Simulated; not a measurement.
**Single-point calculation of BSi2H7**

BSi2H7, computed with RKS PBE-D4/def2-TZVPP.

The geometry comes from this level: PBE0-D4/def2-TZVP.

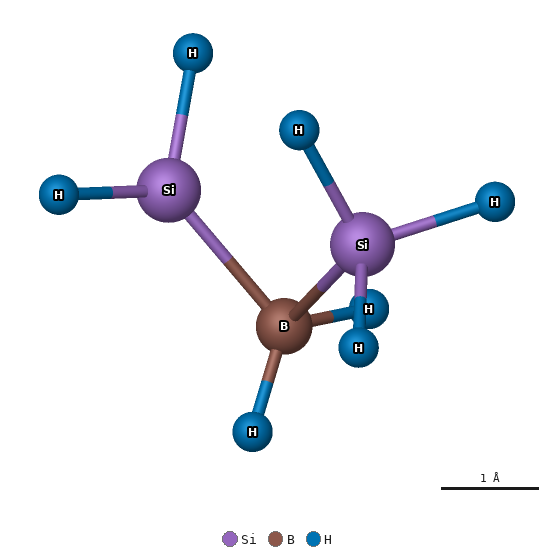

Fig. 1: The input geometry (ball-and-stick view, seen at a tilt). Bond lengths as drawn: B–H 1.20 Å, B–Si 1.88 to 2.17 Å and H–Si 1.48 to 1.51 Å.

### Results in brief

| quantity | value |
| --- | --- |
| outcome | converged |
| total energy | −16535.3220 eV |
| mean-field energy | −16535.1145 eV |
| dispersion energy | −0.2075 eV |
| SCF solution under orbital rotations | stable |
| hardware | 2 threads of Intel Xeon, 15 GiB of memory available, shared host |
| wall time | 1.3 s (CPU time 2.4 s) |
| peak memory | 0.25 GiB |

### Input
```yaml
crystal:
  periodic: [false, false, false]
  atoms:
    - {symbol: Si, position_ang: [-0.950703, 1.012680, -0.519119]}
    - {symbol: B, position_ang: [0.448140, -0.531689, -1.134238]}
    - {symbol: Si, position_ang: [0.806324, -0.427293, 0.710456]}
    - {symbol: H, position_ang: [-2.307843, 0.511148, -0.837303]}
    - {symbol: H, position_ang: [-0.595990, 2.233509, -1.279696]}
    - {symbol: H, position_ang: [-1.022275, 1.453483, 0.919833]}
    - {symbol: H, position_ang: [1.177478, 0.057142, -1.878435]}
    - {symbol: H, position_ang: [-0.278025, -1.404519, -1.513090]}
    - {symbol: H, position_ang: [-0.005162, -1.080175, 1.772753]}
    - {symbol: H, position_ang: [1.670226, 0.599175, 1.353223]}
basis:
  gaussian: {orbitals: def2-TZVPP}
hamiltonian: {xc: pbe, dispersion: d4}
```

Command:
```bash
dft run in.yaml --threads 2 --pin off --events-out ev --progress --plain --max-ram 4352MiB
```

### Log
```
Functional definition: PBE
  name "PBE"
  cite "Perdew, Burke & Ernzerhof, Phys. Rev. Lett. 77, 3865 (1996) doi:10.1103/PhysRevLett.77.3865"
  parent pbe
  parameter kappa = 0.804
  parameter beta = 0.06672455060314922
  exchange = pbe_x(kappa = kappa, mu = beta*pi^2/3)
  correlation = pbe_c(beta = beta)
1158 factors; their error is unknown
mean field evaluation 1: about -16527.7637 eV, gradient 4.7e1 eV
mean field evaluation 2: about -16510.1295 eV, gradient 7.6e1 eV
mean field evaluation 4: about -16534.9884 eV, gradient 6.8e0 eV
mean field evaluation 8: about -16535.1502 eV, gradient 1.1e-1 eV
mean field evaluation 16: about -16535.1145 eV, gradient 2.0e-4 eV
mean field -16535.11446454 eV, -607.6542486687 hartree, gradient 2.5e-5 eV, S^2 0.000000; 0 other end points of the search recorded, 0 dependent functions left out
reference -16535.11451269 eV, -607.6542504382 hartree; 20, 20 occupied and 193, 193 virtual orbitals, 1158 factors
Total energy: -16535.32198223 eV, -607.6618748031 hartree
```
